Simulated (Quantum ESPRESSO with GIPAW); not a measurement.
# 19F shielding of CaF2 (Fluorite) under strain

GIPAW runs (PBEsol, plane-wave PAW from pslibrary 1.0.0 recipes, cutoffs 55 and 330 Ry, one 6×6×6 mesh for all shielding runs; Quantum ESPRESSO with GIPAW, a patched development version; no spin-orbit coupling, no macroscopic shape term) on CaF2 (Fluorite), space group Fm-3m before straining. The cell below is strained equally along all axes, and the atoms keep their fractional coordinates.

```
CELL_PARAMETERS angstrom
0.00000 2.73100 2.73100
2.73100 0.00000 2.73100
2.73100 2.73100 0.00000
ATOMIC_POSITIONS crystal
Ca 0.00000 0.00000 0.00000
F 0.75000 0.75000 0.75000
F 0.25000 0.25000 0.25000
```

The cell is an entry of the Crystallography Open Database.

The bonds are those of F (atom 2; bound to Ca4). One row is withheld.

```tsv
strain (%)	mean bond (Å)	σ_iso Ca (ppm)	σ_iso F (ppm)
-1.5	2.3296	1112.31	194.77
-1.125	2.3385	1115.85	197.01
-0.75	2.3474	?	?
0	2.3651	1126.15	203.54
+0.375	2.3740	1129.47	205.65
+0.75	2.3829	1132.78	207.74
+1.5	2.4006	1139.26	211.84
```

**Task.** Fit σ_iso of F against strain, judge whether a straight line is enough, and predict the withheld row at -0.75 %.

1. With n = 6: Σx = 0.000, Σy = 1220.55, Σx² = 6.4688, Σxy = 36.892.

2. Slope b = (nΣxy − ΣxΣy)/(nΣx² − (Σx)²) = 5.70 ppm per %, intercept a = (Σy − bΣx)/n = 203.42 ppm.

3. Residuals (run less line), in the order of the table: -0.10, +0.00, +0.12, +0.09, +0.04, -0.14 ppm. They bend in one sense; the largest is 0.8 % of the range of σ, so a line serves for most purposes and a parabola takes up the rest: σ = 203.54 + 5.688 x − 0.102 x², with residuals of 0.01 ppm or less.

4. At -0.75 % (inside the fitted range) the line gives 199.15 ppm and the parabola 199.21 ppm.

5. The run gives:

```tsv
strain (%)	mean bond (Å)	σ_iso Ca (ppm)	σ_iso F (ppm)
-0.75	2.3474	1119.33	199.21
```

Prediction less run: the line misses by -0.06 ppm, the parabola hits it to the digits shown. By the parabola, a strain of +1 % changes σ of F by +5.59 ppm and one of −1 % by -5.79 ppm; the mean slope is +5.70 ppm per %, or 2.4 ppm for 0.01 Å of mean bond length. The shift moves the opposite way, scaled by the slope of a reference line. Over the table σ of Ca goes from 1112.31 to 1139.26 ppm. Zero strain is the database's lattice, not this functional's rest cell, and neither cutoff nor mesh was tested for the slopes. The omitted shape term, common to all sites, changes with strain too. This build of gipaw.x prints that it is not audited and that its numbers are no references by themselves.

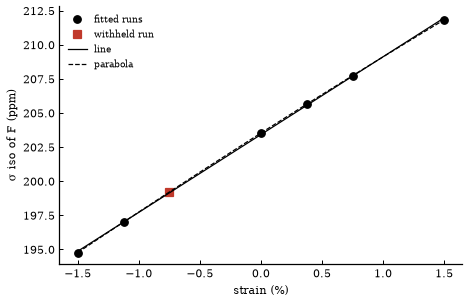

σ_iso of F against strain.

Measured cost of this study's runs, whether or not they are used above (PBEsol), on shared hosts:

| program | run | formula | atoms | k-mesh | cutoff | hardware | runs | wall time |
| --- | --- | --- | --- | --- | --- | --- | --- | --- |
| Quantum ESPRESSO's pw.x | SCF | CaF2 | 3 | 6×6×6 | 55 Ry | 4 MPI ranks of Arm Neoverse V1 | 8 | 6.4 to 14 s each |
| Quantum ESPRESSO's gipaw.x | NMR shieldings | CaF2 | 3 | 6×6×6 | 55 Ry | 4 MPI ranks of Arm Neoverse V1 | 6 | 54 to 56 s each |
| Quantum ESPRESSO's pw.x | SCF | ScF3 | 4 | 4×4×4 | 60 Ry | 2 MPI ranks of Arm Neoverse V2 | 1 | 24 s |
| Quantum ESPRESSO's gipaw.x | NMR shieldings | ScF3 | 4 | 4×4×4 | 60 Ry | 2 MPI ranks of Arm Neoverse V2 | 1 | 65 s |

Each time is that of one step. Some steps read the files of earlier runs, which need not all be listed here.

[Banner, clock, file and message-heading lines were taken out of the pw.x and gipaw.x logs.]

[Logs are printed without paths, hosts, clocks, repeated set-up lines and the standing remarks that a program may print on its own settings, such as how far it seeks lower states.]

[Hosts, paths, dates, database ids (printed as entryN), source tags and the programs' standing remarks are cut or masked in the printed files.]

[This study's Quantum ESPRESSO runs used a patched development version (8.0dev).]
